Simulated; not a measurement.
## Ru: geometry relaxation (part 1 of 3)

The run: geometry relaxation of Ru (4 atoms in the cell). Method and program: DFT r2SCAN, scalar-relativistic, plane waves, PAW, no spin polarisation.

The structure was made by swapping elements on the sites of another compound; it need not be a known phase. It belongs to a series of runs on one base structure; here: Si -> Ru on all its sites, cell and atoms relaxed. Figures and captions count atoms from 1; the log counts them from 0 in places.

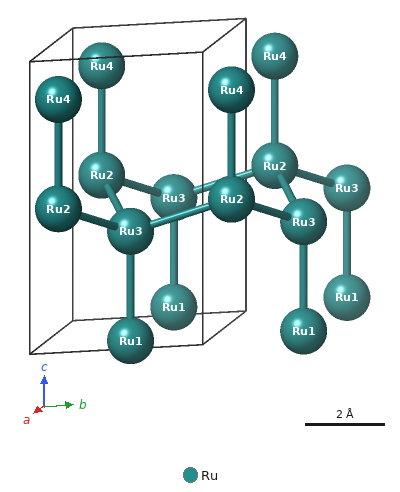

Fig. 1: The structure as given in the input (ball-and-stick view of the cell of the calculation, repeated 2 × 2 × 1, seen slightly off an axis; atoms are numbered from 1 in the order of the input). An atom can appear more than once, as a periodic image. Near neighbours in the periodic cell (some may lie outside the picture): Ru has 4 Ru at 2.83 to 2.85 Å.

### Input file
```yaml
crystal:
  lattice:
    - [4.6023630665, 0.0, 0.0]
    - [-2.3011815333, 3.985763333, 0.0]
    - [0.0, 0.0, 7.6169247739]
  atoms:
    - { symbol: Ru, position: [0.3333333333, 0.6666666667, 0.0630908783] }
    - { symbol: Ru, position: [0.6666666667, 0.3333333333, 0.5630908783] }
    - { symbol: Ru, position: [0.3333333333, 0.6666666667, 0.4369091217] }
    - { symbol: Ru, position: [0.6666666667, 0.3333333333, 0.9369091217] }
basis:
  ecutwfc: 500
kpoints:
  mp_grid: { grid: [6, 6, 4] }
hamiltonian:
  xc: r2scan
scf:
  occupations: { method: gaussian, width: 0.1 }
output:
  forces: true
  stress: true
  eigenvalues: true
relax:
  adjacent_minimum: "off"
  f_tol: 0.05
  max_steps: 60
  cell: { stress_tol: 0.5 }
```

Run as:
```bash
dft run input.yaml --threads 1 --pin off --max-ram 2560MiB --backend cpu --events-out ev --progress --plain --runs-dir out
```

### The program's output
```
Engine: dft, x86_64-unknown-linux-gnu
Pseudopotentials: kind: paw
Pseudopotential: Ru, paw, valence charge 16, recommended cutoff 500 eV (meta_gga), Ru.paw
Functional definition: r2SCAN
  parameter k0 = 0.174
  parameter k1 = 0.065
  parameter a1 = 4.9479
  exchange = r2scan_x(k0 = k0, k1 = k1, a1 = a1)
  correlation = r2scan_c
Crystal: 4 atoms, lattice volume = 139.724 Å³
Basis set: ecut = 500 eV, 3549 PW (Γ), exchange–correlation on 144×144×240 points (64 copies of the dense FFT grid, shifted against one another)
Bands: 39, of which v1, the nominal top of the filled ones, is band 32 counted from 1 (31 counted from 0)
Symmetry: 24 space group operations
Space group: P63/mmc (ITA 194), of the structure as read, at distance tolerance 5.2e-5 Å
k-points: 21 of 144
Non-local potential: Ru, projectors of the file, l = 0: 3, l = 1: 2, l = 2: 2, l = 3: 1
PAW form: soft (Blöchl's): semilocal exchange-correlation on the pseudo side does not see the compensation charge
PAW frozen core: Ru, regenerated for the run's functional (the file was generated under x = pbe(κ = 0.804, μ = 0.2195149727645171), c = pbe(β = 0.06672455060314922))
PAW one-centre angular grid: Ru, 590 points (default); XC on 160 Gauss nodes
Initial density: superposition of atomic densities (neutral atoms: chi_scale 0, normalization atom), corrected by the library's trained network
Initial wavefunctions: pseudopotential atomic-orbital guess
Functional: x = r2scan, c = r2scan; τ floored in thin density (d = 2e-4 eV/Å³)
SCF iter   1: F=—  HF=-23549.660924 eV  |F-HF|=—  |Δ(HF+E_count)|=         —  Δρ=1.23e-2  dr2=1.19e-1  dr2_τ=5.03e-2  ethr=1.77e-3  ⟨swp⟩=4.6  Hψ=2646  notcnv=0
preconditioner: auto → LDOS  [metal: Δε(μ)=0.021 eV  Ē_g=2.437 eV  σ=0.100 eV  W_gap=0.12  n_scr=34 (ndim 8)  ℏωp=17.8 eV  f_vac=0.120  D(μ)=6.91/eV (n_scr^D=66)  β→1.0]
SCF iter   2: F=—  HF=-23549.710999 eV  |F-HF|=—  |Δ(HF+E_count)|=   5.01e-2  Δρ=2.65e-3  dr2=6.12e-3  dr2_τ=2.13e-3  ethr=1.86e-4  ⟨swp⟩=2.0  Hψ=1393  notcnv=0  defer=21
SCF iter   3: F=—  HF=-23549.715405 eV  |F-HF|=—  |Δ(HF+E_count)|=   4.41e-3  Δρ=1.68e-3  dr2=4.10e-3  dr2_τ=3.97e-4  ethr=9.56e-6  ⟨swp⟩=2.0  Hψ=1428  notcnv=0  defer=21
SCF iter   4: F=—  HF=-23549.714582 eV  |F-HF|=—  |Δ(HF+E_count)|=   8.23e-4  Δρ=1.76e-4  dr2=2.77e-5  dr2_τ=4.60e-6  ethr=6.40e-6  ⟨swp⟩=2.0  Hψ=1135  notcnv=0  defer=21
SCF iter   5: F=—  HF=-23549.714469 eV  |F-HF|=—  |Δ(HF+E_count)|=   1.13e-4  Δρ=6.66e-5  dr2=5.62e-6  dr2_τ=6.51e-7  ethr=4.33e-8  ⟨swp⟩=2.0  Hψ=1472  notcnv=0  defer=21
SCF iter   6: F=—  HF=-23549.714468 eV  |F-HF|=—  |Δ(HF+E_count)|=   3.11e-7  Δρ=2.27e-5  dr2=6.26e-7  dr2_τ=6.91e-8  ethr=8.79e-9  ⟨swp⟩=2.3  Hψ=1291  notcnv=0  defer=21
SCF iter   7: F=-23549.714469 eV  HF=-23549.714469 eV  |F-HF|=3.81e-9  |Δ(HF+E_count)|=   7.76e-8  Δρ=3.93e-6  dr2=2.13e-8  dr2_τ=1.55e-9  ethr=1.56e-10  ⟨swp⟩=8.0  Hψ=3507  notcnv=0
SCF 1 converged in 7 iterations: F = -23549.714469 eV  dr2 = 2.13e-8
  greatest PAW one-centre occupation: 0.997 electrons in one spin orbital (limit 2), on the Ru atom at site 2 (counted from 0), in its partial waves of l = 1
relax step   1: F+E_penalty+E_count = -23549.71446855 eV  Δ(F+E_penalty+E_count) = +0.000e0 eV  max|allowed force component| = 3.818e-1 eV/Å  Δτ_max = 0.0000 Å  P = -24.931 GPa  Ω = 139.724 Å³  (7 SCF iters, dr2 threshold 1.00e-7 eV, accepted)
Crystal: 4 atoms, lattice volume = 120.485 Å³
Basis set: ecut = 500 eV, 3021 PW (Γ), exchange–correlation on 144×144×240 points (64 copies of the dense FFT grid, shifted against one another)
Initial density: handed on by an earlier stage of this run
Initial wavefunctions: those handed on with the density
iter 1 solved again at ethr=5.38e-4 eV; its pass at ethr=3.10e-3 eV (dr2=3.44e-1 eV) is discarded
SCF iter   1: F=—  HF=-23551.098628 eV  |F-HF|=—  |Δ(HF+E_count)|=         —  Δρ=1.78e-2  dr2=3.45e-1  dr2_τ=1.68e0  ethr=5.38e-4  ⟨swp⟩=1.0  Hψ=4188  notcnv=0
preconditioner: auto → LDOS  [metal: Δε(μ)=0.012 eV  Ē_g=2.969 eV  σ=0.100 eV  W_gap=0.07  n_scr=34 (ndim 8)  ℏωp=19.1 eV  f_vac=0.090  D(μ)=5.71/eV (n_scr^D=42)  β→1.0]
SCF iter   2: F=—  HF=-23552.895623 eV  |F-HF|=—  |Δ(HF+E_count)|=    1.80e0  Δρ=1.25e-2  dr2=1.69e-1  dr2_τ=3.07e-2  ethr=5.38e-4  ⟨swp⟩=2.1  Hψ=1595  notcnv=0
SCF iter   3: F=—  HF=-23552.871633 eV  |F-HF|=—  |Δ(HF+E_count)|=   2.40e-2  Δρ=1.84e-3  dr2=1.76e-3  dr2_τ=3.30e-4  ethr=2.64e-4  ⟨swp⟩=2.0  Hψ=1403  notcnv=0  defer=17
SCF iter   4: F=—  HF=-23552.873479 eV  |F-HF|=—  |Δ(HF+E_count)|=   1.85e-3  Δρ=5.68e-4  dr2=1.62e-4  dr2_τ=1.42e-5  ethr=2.76e-6  ⟨swp⟩=2.0  Hψ=1419  notcnv=0  defer=17
SCF iter   5: F=—  HF=-23552.873528 eV  |F-HF|=—  |Δ(HF+E_count)|=   4.95e-5  Δρ=1.27e-4  dr2=2.22e-5  dr2_τ=1.82e-6  ethr=2.54e-7  ⟨swp⟩=2.0  Hψ=1432  notcnv=0  defer=17
SCF iter   6: F=—  HF=-23552.873524 eV  |F-HF|=—  |Δ(HF+E_count)|=   4.49e-6  Δρ=4.20e-5  dr2=1.83e-6  dr2_τ=2.16e-7  ethr=3.46e-8  ⟨swp⟩=2.0  Hψ=1240  notcnv=0  defer=17
SCF iter   7: F=-23552.873524 eV  HF=-23552.873524 eV  |F-HF|=5.19e-8  |Δ(HF+E_count)|=   1.98e-7  Δρ=5.70e-6  dr2=2.14e-8  dr2_τ=4.67e-9  ethr=6.25e-10  ⟨swp⟩=8.2  Hψ=3503  notcnv=0
SCF 2 converged in 7 iterations: F = -23552.873524 eV  dr2 = 2.14e-8
  greatest PAW one-centre occupation: 0.996 electrons in one spin orbital (limit 2), on the Ru atom at site 3 (counted from 0), in its partial waves of l = 0
relax step   2: F+E_penalty+E_count = -23552.87352415 eV  Δ(F+E_penalty+E_count) = -3.159e0 eV  max|allowed force component| = 2.957e-1 eV/Å  Δτ_max = 0.0174 Å  P = -26.757 GPa  Ω = 120.485 Å³  energy of the carried Pulay correction = +5.958e-3 eV  (7 SCF iters, dr2 threshold 4.00e-7 eV, accepted)
Crystal: 4 atoms, lattice volume = 103.924 Å³
Basis set: ecut = 500 eV, 2647 PW (Γ), exchange–correlation on 144×144×240 points (64 copies of the dense FFT grid, shifted against one another)
iter 1 solved again at ethr=3.63e-4 eV; its pass at ethr=3.10e-3 eV (dr2=2.32e-1 eV) is discarded
SCF iter   1: F=—  HF=-23553.839698 eV  |F-HF|=—  |Δ(HF+E_count)|=         —  Δρ=1.62e-2  dr2=2.33e-1  dr2_τ=1.72e0  ethr=3.63e-4  ⟨swp⟩=1.0  Hψ=4176  notcnv=0
preconditioner: auto → LDOS  [metal: Δε(μ)=0.077 eV  Ē_g=3.560 eV  σ=0.100 eV  W_gap=0.37  n_scr=34 (ndim 8)  ℏωp=20.6 eV  f_vac=0.053  D(μ)=4.38/eV (n_scr^D=36)  β→1.0]
SCF iter   2: F=—  HF=-23555.645047 eV  |F-HF|=—  |Δ(HF+E_count)|=    1.81e0  Δρ=1.28e-2  dr2=1.66e-1  dr2_τ=2.34e-2  ethr=3.63e-4  ⟨swp⟩=2.1  Hψ=1611  notcnv=0
SCF iter   3: F=—  HF=-23555.613470 eV  |F-HF|=—  |Δ(HF+E_count)|=   3.16e-2  Δρ=1.70e-3  dr2=1.55e-3  dr2_τ=2.86e-4  ethr=2.59e-4  ⟨swp⟩=2.0  Hψ=1377  notcnv=0  defer=14
SCF iter   4: F=—  HF=-23555.614993 eV  |F-HF|=—  |Δ(HF+E_count)|=   1.52e-3  Δρ=4.17e-4  dr2=7.61e-5  dr2_τ=1.14e-5  ethr=2.41e-6  ⟨swp⟩=2.0  Hψ=1462  notcnv=0  defer=14
SCF iter   5: F=—  HF=-23555.614946 eV  |F-HF|=—  |Δ(HF+E_count)|=   4.68e-5  Δρ=1.03e-4  dr2=1.15e-5  dr2_τ=6.74e-7  ethr=1.19e-7  ⟨swp⟩=2.0  Hψ=1406  notcnv=0  defer=14
SCF iter   6: F=—  HF=-23555.614945 eV  |F-HF|=—  |Δ(HF+E_count)|=   7.24e-7  Δρ=3.76e-5  dr2=1.63e-6  dr2_τ=1.22e-7  ethr=1.80e-8  ⟨swp⟩=2.0  Hψ=1156  notcnv=0  defer=14
SCF iter   7: F=-23555.614945 eV  HF=-23555.614945 eV  |F-HF|=1.32e-8  |Δ(HF+E_count)|=   3.70e-7  Δρ=7.62e-6  dr2=4.54e-8  dr2_τ=3.25e-9  ethr=6.25e-10  ⟨swp⟩=8.0  Hψ=3533  notcnv=0
SCF 3 converged in 7 iterations: F = -23555.614945 eV  dr2 = 4.54e-8
relax step   3: F+E_penalty+E_count = -23555.61494514 eV  Δ(F+E_penalty+E_count) = -2.741e0 eV  max|allowed force component| = 8.622e-2 eV/Å  Δτ_max = 0.0118 Å  P = -24.816 GPa  Ω = 103.924 Å³  energy of the carried Pulay correction = +1.184e-2 eV  (7 SCF iters, dr2 threshold 4.00e-7 eV, accepted)
Crystal: 4 atoms, lattice volume = 88.744 Å³
Basis set: ecut = 500 eV, 2251 PW (Γ), exchange–correlation on 144×144×240 points (64 copies of the dense FFT grid, shifted against one another)
iter 1 solved again at ethr=1.97e-4 eV; its pass at ethr=3.10e-3 eV (dr2=1.26e-1 eV) is discarded
SCF iter   1: F=—  HF=-23555.702973 eV  |F-HF|=—  |Δ(HF+E_count)|=         —  Δρ=1.38e-2  dr2=1.26e-1  dr2_τ=2.07e0  ethr=1.97e-4  ⟨swp⟩=1.0  Hψ=4155  notcnv=0
preconditioner: auto → LDOS  [metal: Δε(μ)=0.040 eV  Ē_g=4.310 eV  σ=0.100 eV  W_gap=0.22  n_scr=22 (ndim 8)  ℏωp=22.3 eV  f_vac=0.023  D(μ)=4.03/eV (n_scr^D=36)  β→1.0]
SCF iter   2: F=—  HF=-23557.617010 eV  |F-HF|=—  |Δ(HF+E_count)|=    1.91e0  Δρ=9.70e-3  dr2=7.85e-2  dr2_τ=1.09e-2  ethr=1.97e-4  ⟨swp⟩=2.0  Hψ=1638  notcnv=0
SCF iter   3: F=—  HF=-23557.603219 eV  |F-HF|=—  |Δ(HF+E_count)|=   1.38e-2  Δρ=1.66e-3  dr2=1.55e-3  dr2_τ=2.35e-4  ethr=1.23e-4  ⟨swp⟩=2.0  Hψ=1378  notcnv=0  defer=11
SCF iter   4: F=—  HF=-23557.604318 eV  |F-HF|=—  |Δ(HF+E_count)|=   1.10e-3  Δρ=4.29e-4  dr2=9.57e-5  dr2_τ=1.27e-5  ethr=2.42e-6  ⟨swp⟩=2.0  Hψ=1485  notcnv=0  defer=11
SCF iter   5: F=—  HF=-23557.604220 eV  |F-HF|=—  |Δ(HF+E_count)|=   9.78e-5  Δρ=1.03e-4  dr2=9.30e-6  dr2_τ=8.20e-7  ethr=1.50e-7  ⟨swp⟩=2.6  Hψ=1474  notcnv=0  defer=11
SCF iter   6: F=—  HF=-23557.604220 eV  |F-HF|=—  |Δ(HF+E_count)|=   8.33e-8  Δρ=4.51e-5  dr2=1.91e-6  dr2_τ=1.61e-7  ethr=1.45e-8  ⟨swp⟩=2.0  Hψ=1189  notcnv=0  defer=11
SCF iter   7: F=-23557.604220 eV  HF=-23557.604220 eV  |F-HF|=1.73e-8  |Δ(HF+E_count)|=   4.07e-7  Δρ=6.50e-6  dr2=2.64e-8  dr2_τ=1.89e-9  ethr=6.25e-10  ⟨swp⟩=7.4  Hψ=3570  notcnv=0
SCF 4 converged in 7 iterations: F = -23557.604220 eV  dr2 = 2.64e-8
relax step   4: F+E_penalty+E_count = -23557.60421961 eV  Δ(F+E_penalty+E_count) = -1.989e0 eV  max|allowed force component| = 1.863e-1 eV/Å  Δτ_max = 0.0050 Å  P = -14.751 GPa  Ω = 88.744 Å³  energy of the carried Pulay correction = +1.799e-2 eV  (7 SCF iters, dr2 threshold 4.00e-7 eV, accepted)
Crystal: 4 atoms, lattice volume = 80.117 Å³
Basis set: ecut = 500 eV, 2017 PW (Γ), exchange–correlation on 144×144×240 points (64 copies of the dense FFT grid, shifted against one another)
iter 1 solved again at ethr=2.24e-4 eV; its pass at ethr=3.10e-3 eV (dr2=1.43e-1 eV) is discarded
SCF iter   1: F=—  HF=-23556.471561 eV  |F-HF|=—  |Δ(HF+E_count)|=         —  Δρ=1.39e-2  dr2=1.43e-1  dr2_τ=3.51e0  ethr=2.24e-4  ⟨swp⟩=1.0  Hψ=4300  notcnv=0
preconditioner: auto → Kerker (q_TF=auto, 2.628 Å⁻¹)  [metal: Δε(μ)=0.061 eV  Ē_g=4.774 eV  σ=0.100 eV  W_gap=0.31  n_scr=22 (ndim 8)  ℏωp=23.5 eV  f_vac=0.006  D(μ)=2.67/eV (n_scr^D=22)]
SCF iter   2: F=—  HF=-23558.093856 eV  |F-HF|=—  |Δ(HF+E_count)|=    1.62e0  Δρ=7.34e-3  dr2=5.04e-2  dr2_τ=3.52e-3  ethr=2.24e-4  ⟨swp⟩=2.1  Hψ=1641  notcnv=0
SCF iter   3: F=—  HF=-23558.098389 eV  |F-HF|=—  |Δ(HF+E_count)|=   4.53e-3  Δρ=3.26e-3  dr2=1.04e-2  dr2_τ=9.65e-4  ethr=7.88e-5  ⟨swp⟩=2.4  Hψ=1188  notcnv=0
SCF iter   4: F=—  HF=-23558.100672 eV  |F-HF|=—  |Δ(HF+E_count)|=   2.28e-3  Δρ=7.70e-4  dr2=5.24e-4  dr2_τ=4.14e-5  ethr=1.62e-5  ⟨swp⟩=2.1  Hψ=1174  notcnv=0
SCF iter   5: F=—  HF=-23558.100975 eV  |F-HF|=—  |Δ(HF+E_count)|=   3.03e-4  Δρ=3.09e-4  dr2=1.01e-4  dr2_τ=4.62e-6  ethr=8.19e-7  ⟨swp⟩=2.0  Hψ=1432  notcnv=0
SCF iter   6: F=—  HF=-23558.100916 eV  |F-HF|=—  |Δ(HF+E_count)|=   5.91e-5  Δρ=1.02e-4  dr2=9.44e-6  dr2_τ=8.56e-7  ethr=1.57e-7  ⟨swp⟩=2.0  Hψ=1136  notcnv=0
SCF iter   7: F=—  HF=-23558.100923 eV  |F-HF|=—  |Δ(HF+E_count)|=   6.91e-6  Δρ=3.83e-5  dr2=1.02e-6  dr2_τ=9.33e-8  ethr=1.47e-8  ⟨swp⟩=2.0  Hψ=1132  notcnv=0
SCF iter   8: F=-23558.100923 eV  HF=-23558.100923 eV  |F-HF|=1.85e-9  |Δ(HF+E_count)|=   5.54e-7  Δρ=1.16e-5  dr2=1.24e-7  dr2_τ=7.90e-9  ethr=6.25e-10  ⟨swp⟩=6.8  Hψ=3521  notcnv=0
SCF 5 converged in 8 iterations: F = -23558.100923 eV  dr2 = 1.24e-7
  greatest PAW one-centre occupation: 0.997 electrons in one spin orbital (limit 2), on the Ru atom at site 3 (counted from 0), in its partial waves of l = 1
relax step   5: F+E_penalty+E_count = -23558.10092324 eV  Δ(F+E_penalty+E_count) = -4.967e-1 eV  max|allowed force component| = 4.957e-1 eV/Å  Δτ_max = 0.0813 Å  P = -2.941 GPa  Ω = 80.117 Å³  energy of the carried Pulay correction = +2.185e-2 eV  (8 SCF iters, dr2 threshold 4.00e-7 eV, accepted)
Crystal: 4 atoms, lattice volume = 77.840 Å³
Basis set: ecut = 500 eV, 1993 PW (Γ), exchange–correlation on 144×144×240 points (64 copies of the dense FFT grid, shifted against one another)
iter 1 solved again at ethr=1.26e-5 eV; its pass at ethr=3.10e-3 eV (dr2=8.05e-3 eV) is discarded
```

The r2SCAN cell relaxation behind this (4 atoms in its input) needed 48 s of wall time on one thread of AMD EPYC 9R45 (Zen 5), with a peak memory of 0.82 GiB. The host was shared, so the time is rough. The program was a development build.
